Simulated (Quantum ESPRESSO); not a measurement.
# Near-edge structure at the Cl K edge of RbCl (Pm-3m), part 2 of 4

Aim: the near-edge shape at the Cl K edge of RbCl (Pm-3m), and what the core hole does to it.

Quantum ESPRESSO 7.5; X-ray absorption near-edge structure, plane-wave PAW LDA, one-electron final states by a Lanczos continued fraction.

So far. Step 2 (Ground state of the crystal): The mesh shows a gap of 5.33 eV, so the hole is first treated in a charged cell, without the excited electron. Step 3 (Spectrum without a core hole, Cl atom 2): Main maxima below 24 eV (height): 5.0 eV (2.59), 9.8 eV (1.00), 12.3 eV (0.82), 15.6 eV (1.07), 18.4 eV (1.46) and 22.8 eV (1.07). A K edge sees empty p states on the absorber.

### Step 6. The atom with a core hole

Level of this step: all-electron atom with a core hole and its PAW potential, LDA, scalar-relativistic (Quantum ESPRESSO).

The frozen core must hold the hole, so the absorber gets a data set of its own.

The input, Cl.lda-nl-kjpaw-1sch.ld1.in:

```
&input
   title='Cl', zed=17., rel=1, iswitch=3, dft='PZ',
   config='1s1 2s2 2p6 3s2 3p6 3d-1'
/
&inputp
   file_pseudopw='Cl.lda-nl-kjpaw-1sch.UPF', author='',
   lpaw=.true.,
   pseudotype=3,
   lloc=2,
   which_augfun='PSQ',
   rmatch_augfun_nc=.true.,
   nlcc=.true.,
   new_core_ps=.true.,
   rcore=1.3,
   tm=.true.,
   zval=8,
   lgipaw_reconstruction=.true., use_paw_as_gipaw=.true.
/
5
3S  1  0  2.00  0.00  1.20  1.30  0.0
3S  1  0  0.00  6.20  1.20  1.30  0.0
3P  2  1  6.00  0.00  1.30  1.60  0.0
3P  2  1  0.00  3.20  1.30  1.60  0.0
3D  3  2  0.00  1.50  1.10  1.10  0.0
```

Run with:

```
> ld1.x < Cl.lda-nl-kjpaw-1sch.ld1.in > Cl.lda-nl-kjpaw-1sch.ld1.out
```

Output:

```text
     [... banner and references ...]
PAW data will be used for GIPAW calculation
     --------------------------- All-electron run ----------------------------

     Cl
     scalar relativistic calculation

     atomic number is 17.00
     dft =PZ   lsd =0 sic =0 latt =0  beta=0.20 tr2=1.0E-14
     Exchange-correlation= PZ
                           (   1   1   0   0   0   0   0)
     mesh =1157 r(mesh) = 101.16842 a.u. xmin = -7.00 dx = 0.01250
     1 Ry =  13.60569312 eV, c = 137.03599908

     n l     nl                  e(Ry)          e(Ha)          e(eV)
     1 0     1S 1( 1.00)      -214.4565      -107.2282     -2917.8290
     2 0     2S 1( 2.00)       -20.9292       -10.4646      -284.7562
     2 1     2P 1( 6.00)       -16.9142        -8.4571      -230.1290
[...]
final scf error:  8.5E-15 reached in  36 iterations

     Etot =    -712.933733 Ry,    -356.466867 Ha,   -9699.957589 eV

     Ekin =     714.722891 Ry,     357.361445 Ha,    9724.300320 eV
     Encl =   -1743.980913 Ry,    -871.990456 Ha,  -23728.069109 eV
     Eh   =     361.619279 Ry,     180.809639 Ha,    4920.080937 eV
     Exc  =     -45.294990 Ry,     -22.647495 Ha,    -616.269738 eV

     normalization and overlap integrals

     s(1S/1S) =  1.000000  <r> =   0.0896  <r2> =    0.0108  r(max) =   0.0588
     s(1S/2S) = -0.001298
     s(1S/3S) = -0.000424
     s(2S/2S) =  1.000000  <r> =   0.4258  <r2> =    0.2151  r(max) =   0.3471
     s(2S/3S) = -0.000231
     s(2P/2P) =  1.000000  <r> =   0.3790  <r2> =    0.1784  r(max) =   0.2806
     s(2P/3P) = -0.000172
     s(3S/3S) =  1.000000  <r> =   1.4379  <r2> =    2.4127  r(max) =   1.1964
     s(3P/3P) =  1.000000  <r> =   1.6620  <r2> =    3.3377  r(max) =   1.2895

[...]
final scf error:  8.5E-15 reached in  36 iterations

     Etot =    -712.933733 Ry,    -356.466867 Ha,   -9699.957589 eV

     Ekin =     714.722891 Ry,     357.361445 Ha,    9724.300320 eV
     Encl =   -1743.980913 Ry,    -871.990456 Ha,  -23728.069109 eV
     Eh   =     361.619279 Ry,     180.809639 Ha,    4920.080937 eV
     Exc  =     -45.294990 Ry,     -22.647495 Ha,    -616.269738 eV

     normalization and overlap integrals

     s(1S/1S) =  1.000000  <r> =   0.0896  <r2> =    0.0108  r(max) =   0.0588
     s(1S/2S) = -0.001298
     s(1S/3S) = -0.000424
     s(2S/2S) =  1.000000  <r> =   0.4258  <r2> =    0.2151  r(max) =   0.3471
     s(2S/3S) = -0.000231
     s(2P/2P) =  1.000000  <r> =   0.3790  <r2> =    0.1784  r(max) =   0.2806
     s(2P/3P) = -0.000172
     s(3S/3S) =  1.000000  <r> =   1.4379  <r2> =    2.4127  r(max) =   1.1964
     s(3P/3P) =  1.000000  <r> =   1.6620  <r2> =    3.3377  r(max) =   1.2895

     ------------------------ End of All-electron run ------------------------

     ---------------------- Testing the pseudopotential ----------------------

     Cl
     scalar relativistic calculation

     atomic number is 17.00   valence charge is  8.00
     dft = SLA  PZ   NOGX NOGC   lsd =0 sic =0 latt =0  beta=0.20 tr2=1.0E-14
     mesh =1157 r(mesh) = 101.16842 xmin = -7.00 dx = 0.01250

     n l     nl             e AE (Ry)        e PS (Ry)    De AE-PS (Ry)
     1 0     3S   1( 2.00)       -1.70167       -1.70168        0.00002
     2 1     3P   1( 6.00)       -0.77163       -0.77164        0.00001

     eps = 8.3E-17  iter =  4

     Etot =    -712.933733 Ry,    -356.466867 Ha,   -9699.957589 eV
     Etotps =   -78.621494 Ry,     -39.310747 Ha,   -1069.699917 eV

     Ekin =      52.885453 Ry,      26.442727 Ha,     719.543245 eV
     Encl =    -122.473888 Ry,     -61.236944 Ha,   -1666.342138 eV
     Ehrt =      36.261926 Ry,      18.130963 Ha,     493.368632 eV
     Ecxc =     -45.294984 Ry,     -22.647492 Ha,    -616.269656 eV
     (Ecc =      -0.379933 Ry,      -0.189966 Ha,      -5.169246 eV)

     ---------------------- End of pseudopotential test ----------------------
```

Elapsed: 0.78 s, on 1 MPI rank of AMD EPYC 9R45, shared host; peak memory 0.12 GiB.

Removing the core electron and adding it to the valence shell costs the free atom 2820.4 eV.

### Step 7. Supercell with FCH, Cl atom 2

The holes are 6.5 Å apart. The excited electron is left out and a uniform background balances the charge.

The input, scf.in:

```
&control
   calculation='scf', prefix='x', pseudo_dir='../pp', outdir='tmp', tprnfor=.true.
/
&system
   ibrav=0, nat=8, ntyp=3, nbnd=36
   ecutwfc=51, ecutrho=290
   occupations='fixed'
   tot_charge=1
/
&electrons
   conv_thr=8.0e-08, electron_maxstep=120
   mixing_beta=0.5
/
ATOMIC_SPECIES
Rb 1.0 Rb.lda-spn-kjpaw.UPF
Cl0 1.0 Cl.lda-nl-kjpaw-1sch.UPF
Cl 1.0 Cl.lda-nl-kjpaw.UPF
CELL_PARAMETERS angstrom
  3.74000000 3.74000000 3.74000000
  -3.74000000 3.74000000 -3.74000000
  -3.74000000 -3.74000000 3.74000000
ATOMIC_POSITIONS crystal
Rb   0.00000000 0.00000000 0.00000000
Rb   0.00000000 0.50000000 0.50000000
Rb   0.50000000 0.00000000 0.50000000
Rb   0.50000000 0.50000000 0.00000000
Cl0  0.50000000 0.00000000 0.00000000
Cl   0.50000000 0.50000000 0.50000000
Cl   0.00000000 0.00000000 0.50000000
Cl   0.00000000 0.50000000 0.00000000
K_POINTS automatic
4 4 4 0 0 0
```

Run with:

```
> OMP_NUM_THREADS=1 mpirun --oversubscribe --bind-to none -np 4 pw.x -nk 4 -in scf.in > scf.out
```

Output:

```text
     [... banner and references ...]
[banner, memory and clock lines left out]
using ibrav=0 with symmetry is DISCOURAGED, use correct ibrav instead

     G-vector sticks info

     bravais-lattice index     =            0
     lattice parameter (alat)  =      12.2414  a.u.
     unit-cell volume          =    1412.1193 (a.u.)^3
     number of atoms/cell      =            8
     number of atomic types    =            3
     number of electrons       =        64.00
     number of Kohn-Sham states=           36
     kinetic-energy cutoff     =      51.0000  Ry
     charge density cutoff     =     290.0000  Ry
     scf convergence threshold =      8.0E-08
     mixing beta               =       0.5000
     number of iterations used =            8  plain     mixing
     Exchange-correlation= SLA  PZ   NOGX NOGC
                           (   1   1   0   0   0   0   0)

     celldm(1)=  12.241400  celldm(2)=   0.000000  celldm(3)=   0.000000
     celldm(4)=   0.000000  celldm(5)=   0.000000  celldm(6)=   0.000000

     crystal axes: (cart. coord. in units of alat)
               a(1) = (   0.577350   0.577350   0.577350 )
               a(2) = (  -0.577350   0.577350  -0.577350 )
               a(3) = (  -0.577350  -0.577350   0.577350 )

     reciprocal axes: (cart. coord. in units 2 pi/alat)
               b(1) = ( -0.000000  0.866025  0.866025 )
               b(2) = ( -0.866025  0.866025  0.000000 )
               b(3) = ( -0.866025 -0.000000  0.866025 )

     PseudoPot. #1 for Rb:     Pseudo is Projector augmented-wave + core cor, Zval =  9.0

     PseudoPot. #2 for Cl:     Pseudo is Projector augmented-wave + core cor, Zval =  8.0

[...]
Davidson diagonalization with overlap
     ethr =  1.82E-09,  avg # of iterations =  3.1

     total energy              =   -1240.76274839 Ry
     estimated scf accuracy    <       0.00000053 Ry

     iteration #  8     ecut=    51.00 Ry     beta= 0.50
     Davidson diagonalization with overlap
     ethr =  8.23E-10,  avg # of iterations =  2.0

     End of self-consistent calculation

          k =-0.0000 0.0000 0.0000 (  8685 PWs)   bands (ev):

   -20.2596 -20.1217 -20.1217 -20.1217 -14.5483  -8.2255  -8.0204  -8.0204
    -5.1067  -5.1067  -5.1067  -4.7527  -4.7527  -4.7527  -4.1037  -4.1037
    -4.1037  -4.0468  -3.8153  -3.8153  -1.5270  -1.5270  -1.5270   3.3773
     3.3773   3.3773   3.6706   3.6706   3.6706   4.2875   4.2875   4.2875
     8.6707   9.6044   9.8501   9.8505

     [... bands of 7 further k-points ...]

     highest occupied, lowest unoccupied level (ev):     4.2875    8.6707

!    total energy              =   -1240.76274852 Ry
     total all-electron energy =    -27297.021217 Ry
     estimated scf accuracy    <          1.9E-09 Ry

     The total energy is the sum of the following terms:
     one-electron contribution =     -32.40465701 Ry
     hartree contribution      =      48.11370760 Ry
     xc contribution           =    -105.25911413 Ry
     ewald contribution        =    -273.86293796 Ry
     one-center paw contrib.   =    -877.34974702 Ry

     convergence has been achieved in   8 iterations

     Forces acting on atoms (cartesian axes, Ry/au):

     atom    1 type  1   force =     0.00000000    0.00000000   -0.00000000
     atom    2 type  1   force =     0.00000000    0.00000000   -0.00000000
     atom    3 type  1   force =     0.00000000   -0.00000000    0.00000000
[...]
atom    7 type  3   force =     0.00000000   -0.00000000   -0.00000000
     atom    8 type  3   force =    -0.00000000    0.00000000    0.00000000

     Total force =     0.000000     Total SCF correction =     0.000000

     XML data file, charge density, pseudopotentials, collected wavefunctions
```

The job ended after 8.4 s (4 MPI ranks; peak memory 0.25 GiB).

Energy with the hole: -371394.894 eV, cores included.

### Step 8. Spectrum with FCH, Cl atom 2

The Lanczos recursion gives the spectrum without computing empty bands; each polarisation needs a run of its own on the full k mesh. xe0 is set between filled and empty states, and states below it are cut. The file of filecore holds the core orbital, taken from the hole-free data set.

The input, xspectra.in:

```
&input_xspectra
   calculation='xanes_dipole', edge='K'
   prefix='x', outdir='tmp', xiabs=2, xe0=6.4791
   xonly_plot=.false., x_save_file='xanes.sav'
   xniter=3000, xcheck_conv=20, xerror=0.005
   xcoordcrys=.false., xepsilon(1)=1, xepsilon(2)=0, xepsilon(3)=0
/
&plot
   xnepoint=413, xemin=-10, xemax=45, terminator=.true., cut_occ_states=.true.
   xgamma=0.4
/
&pseudos
   filecore='../Cl.wfc'
/
&cut_occ
   cut_desmooth=0.1, cut_stepl=0.05, cut_stepu=0.05, cut_ierror=1e-5
/
4 4 4 0 0 0
```

Run with:

```
> OMP_NUM_THREADS=1 mpirun --oversubscribe --bind-to none -np 4 xspectra.x -nk 4 -in xspectra.in > xspectra.out
```

Output:

```text
     [... banner and references ...]
Reading input_file

     calculation: xanes_dipole

     xepsilon  [cartesian coordinates]:   1.000000   0.000000   0.000000

     xonly_plot: FALSE
        => complete calculation: Lanczos + spectrum plot

     filecore (core-wavefunction file): ../Cl.wfc

     main plot parameters:
        cut_occ_states: TRUE
        gamma_mode:  constant
        -> using xgamma [eV]:  0.40
        xemin [eV]: -10.00
        xemax [eV]:  45.00
        xnepoint:  413
        xe0 [eV]:   6.479100 (energy zero read in input file)

     WARNING: variable ef_r is obsolete

                      Reading SCF save directory: x.save

     tmp/x.save/

     Exchange-correlation= PZ
                           (   1   1   0   0   0   0   0)

     G-vector sticks info

                           Getting the Fermi energy

     From SCF save directory:
        ehomo [eV]:    4.2875 (highest occupied level)
        elumo [eV]:    8.6707 (lowest occupied level)
        ef    [eV]:    4.2875

     -> ef (in eV) will be written in x_save_file

                           Energy zero of the spectrum

     -> ef will NOT be used as energy zero of the spectrum
       (because xe0 read in input file)

     G-vector sticks info

     bravais-lattice index     =            0
     lattice parameter (alat)  =      12.2414  a.u.
     unit-cell volume          =    1412.1193 (a.u.)^3
     number of atoms/cell      =            8
     number of atomic types    =            3
     number of electrons       =        64.00
     number of Kohn-Sham states=           36
     kinetic-energy cutoff     =      51.0000  Ry
     charge density cutoff     =     290.0000  Ry
     Exchange-correlation= PZ
                           (   1   1   0   0   0   0   0)

     celldm(1)=  12.241400  celldm(2)=   0.000000  celldm(3)=   0.000000
     celldm(4)=   0.000000  celldm(5)=   0.000000  celldm(6)=   0.000000

     crystal axes: (cart. coord. in units of alat)
               a(1) = (   0.577350   0.577350   0.577350 )
               a(2) = (  -0.577350   0.577350  -0.577350 )
               a(3) = (  -0.577350  -0.577350   0.577350 )

     reciprocal axes: (cart. coord. in units 2 pi/alat)
               b(1) = ( -0.000000  0.866025  0.866025 )
               b(2) = ( -0.866025  0.866025  0.000000 )
               b(3) = ( -0.866025 -0.000000  0.866025 )

     PseudoPot. #1 for Rb:     Pseudo is Projector augmented-wave + core cor, Zval =  9.0

     PseudoPot. #2 for Cl:     Pseudo is Projector augmented-wave + core cor, Zval =  8.0

     PseudoPot. #3 for Cl:     Pseudo is Projector augmented-wave + core cor, Zval =  7.0

     atomic species   valence    mass     pseudopotential
     Rb                9.00     1.00000     Rb( 1.00)
     Cl0               8.00     1.00000     Cl( 1.00)
     Cl                7.00     1.00000     Cl( 1.00)

     48 Sym. Ops., with inversion, found

   Cartesian axes

     site n.     atom                  positions (alat units)
         1        Rb     tau(   1) = (   0.0000000   0.0000000   0.0000000  )
         2        Rb     tau(   2) = (  -0.5773503   0.0000000   0.0000000  )
         3        Rb     tau(   3) = (   0.0000000   0.0000000   0.5773503  )
         4        Rb     tau(   4) = (   0.0000000   0.5773503   0.0000000  )
         5        Cl0    tau(   5) = (   0.2886751   0.2886751   0.2886751  )
         6        Cl     tau(   6) = (  -0.2886751   0.2886751   0.2886751  )
         7        Cl     tau(   7) = (  -0.2886751  -0.2886751   0.2886751  )
         8        Cl     tau(   8) = (  -0.2886751   0.2886751  -0.2886751  )

     number of k points=    64
                       cart. coord. in units 2pi/alat
        k(    1) = (  -0.0000000   0.0000000   0.0000000), wk =   0.0312500
        k(    2) = (  -0.2165064  -0.0000000   0.2165064), wk =   0.0312500
        k(    3) = (  -0.4330127  -0.0000000   0.4330127), wk =   0.0312500
        k(    4) = (  -0.6495191  -0.0000000   0.6495191), wk =   0.0312500
        k(    5) = (  -0.2165064   0.2165064   0.0000000), wk =   0.0312500
[...]
k(   62) = (  -0.8660254   1.2990381   0.8660254), wk =   0.0312500
        k(   63) = (  -1.0825318   1.2990381   1.0825318), wk =   0.0312500
        k(   64) = (  -1.2990381   1.2990381   1.2990381), wk =   0.0312500

     Dense  grid:   117983 G-vectors     FFT dimensions: (  72,  72,  72)

     Smooth grid:    69385 G-vectors     FFT dimensions: (  60,  60,  60)

     The potential is recalculated from file :
     tmp/x.save/charge-density

     Starting wfcs are   48 atomic wfcs
     Checking if some PAW data can be deallocated...

               Reading core wavefunction file for the absorbing atom

     ../Cl.wfc successfully read

                              Attributing the PAW radii
                     for the absorbing atom [units: Bohr radius]

        PAW proj 1: r_paw(l= 0)= 1.95  (1.5*r_cut)
        PAW proj 2: r_paw(l= 0)= 1.95  (1.5*r_cut)
        PAW proj 3: r_paw(l= 1)= 2.40  (1.5*r_cut)
        PAW proj 4: r_paw(l= 1)= 2.40  (1.5*r_cut)

        NB: The calculation will not necessary use all these r_paw values.
            - For a edge in the electric-dipole approximation,
              only the r_paw(l=1) values are used.
            - For a K edge in the electric-quadrupole approximation,
              only the r_paw(l=2) values are used.

            - For a L2 or L3 edge in the electric-quadrupole approximation,

              all projectors (s, p and d) are used.

                          Starting XANES calculation
                     in the electric dipole approximation

     Method of calculation based on the Lanczos recursion algorithm
        - STEP 1: Construction of a kpoint-dependent Lanczos basis,
          in which the Hamiltonian is tridiagonal (each 'iter'
          corresponds to the calculation of one more Lanczos vector)
        - STEP 2: Calculation of the cross-section as a continued fraction
          averaged over the k-points.

     ... Begin STEP 1 ...

        Radial transition matrix element(s) used in the calculation of the
        initial vector of the Lanczos basis (|tilde{phi}_abs> normalized)
        | For PAW proj. (l=1) #1: radial matrix element =   0.019254763
        | For PAW proj. (l=1) #2: radial matrix element =   0.026369894

NB: the    16 k-point are not all listed below because npool=  4
        |-------------------------------------------------------------
        ! k-point #     1:  (-0.0000,  0.0000,  0.0000),  0.0312,   1
        |-------------------------------------------------------------
 okvan= T
        |   Norm of the initial Lanczos vector: 0.18065196E-01
        |   Estimated error at iter     20:   1.00561282
        |   Estimated error at iter     40:   0.33196999
        |   Estimated error at iter     60:   0.31808085
        |   Estimated error at iter     80:   0.12594013
        |   Estimated error at iter    100:   0.01337376
[...]
!   => CONVERGED at iter    160 with error=  0.00121824
        |-------------------------------------------------------------
        ! k-point #     2:  (-0.2165, -0.0000,  0.2165),  0.0312,   1
        |-------------------------------------------------------------
 okvan= T
        |   Norm of the initial Lanczos vector: 0.18064293E-01
[...]
!   => CONVERGED at iter    420 with error=  0.00408290
        |-------------------------------------------------------------
     [... 13 further k-points ...]
        ! k-point #    16:  (-1.2990,  0.6495,  0.6495),  0.0312,   1
        |-------------------------------------------------------------
 okvan= T
        |   Norm of the initial Lanczos vector: 0.18065016E-01
[...]
|   Estimated error at iter    380:   0.00539617
        |   Estimated error at iter    400:   0.01037990
        |   Estimated error at iter    420:   0.01201978
        !   => CONVERGED at iter    440 with error=  0.00154886

     Results of STEP 1 successfully written in x_save_file
     x_save_file name:
     ->  xanes.sav
     x_save_file version:  2

     ... End STEP 1 ...

     ... Begin STEP 2 ...

     The spectrum is calculated using the following parameters:
        xe0 [eV]:    6.4791
        the occupied states are elimintate from the spectrum
        xemin [eV]: -10.00
        xemax [eV]:  45.00
        xnepoint:  413
        constant broadening parameter [eV]:    0.400
        Core level energy [eV]:  -2822.
         (from electron binding energy of neutral atoms in X-ray data booklet)

     Cross-section successfully written in xanes.dat

     ... End STEP 2 ...

                                END JOB XSpectra
```

It took 23 s on 4 MPI ranks; peak memory 0.19 GiB; 93 s of CPU time.

The Cl K spectrum, Cl atom 2, full core hole (charged cell) (energy from the lowest empty level; intensity scaled to a mean of 1 over the first 20 eV; the points at xe0, where the cut of filled states can leave a spike, are interpolated):

| E (eV) | intensity |
| --- | --- |
| -2.0 | 0.05 |
| -0.5 | 0.09 |
| 1.0 | 0.35 |
| 2.5 | 1.31 |
| 4.0 | 1.63 |
| 5.5 | 1.70 |
| 7.0 | 0.80 |
| 8.5 | 0.53 |
| 10.0 | 0.82 |
| 11.5 | 0.50 |
| 13.0 | 0.83 |
| 14.5 | 0.92 |
| 16.0 | 0.99 |
| 17.5 | 1.40 |
| 19.0 | 1.34 |
| 20.5 | 1.05 |
| 22.0 | 0.56 |
| 23.5 | 0.83 |
| 25.0 | 1.25 |
| 26.5 | 1.29 |
| 28.0 | 0.87 |
| 29.5 | 1.12 |
| 31.0 | 0.72 |

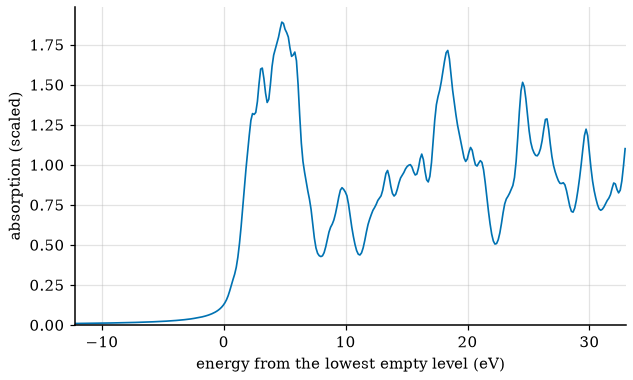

The Cl K edge, Cl atom 2, full core hole (charged cell): main maxima at 3.2, 4.8 and 18.4 eV.

Main maxima below 24 eV (height): 3.2 eV (1.60), 4.8 eV (1.89), 15.3 eV (1.00), 16.2 eV (1.07), 18.4 eV (1.71) and 20.2 eV (1.11). 

The hole costs E(hole) − E(ground) = 2818.85 eV, and the lowest empty level of the hole cell lies at 8.67 eV, which puts the zero at 2827.52 eV. One term is added: -17.80 eV, since the hole is spin-paired here and a spin-polarised one costs that much less in the free atom (computed apart). The photon energy is then 2809.72 eV. The functional and the charged cell's background leave an error in such absolute values: in the free atom LDA prices this hole 9.7 eV below PBE (computed apart), and PBE is itself good to a few eV.

(Part 2 of 4 ends here.)

[Banner, clock and machine lines of the logs are left out without a mark of their own.]

[Logs are printed without paths, hosts, clocks, repeated set-up lines and the standing remarks that a program may print on its own settings, such as how far it seeks lower states.]

[Hosts, paths, dates, database ids (printed as entryN), source tags and the programs' standing remarks are cut or masked in the printed files.]

[Lists of maxima count a maximum above −3 eV only where it reaches 4 % of the highest in the window and stands out from its surroundings by 2 % of it (1.5 % where it reaches 55 %); shoulders and weaker maxima are passed over, and of the rest the first, up to two pre-edge ones and the few strongest are named.]
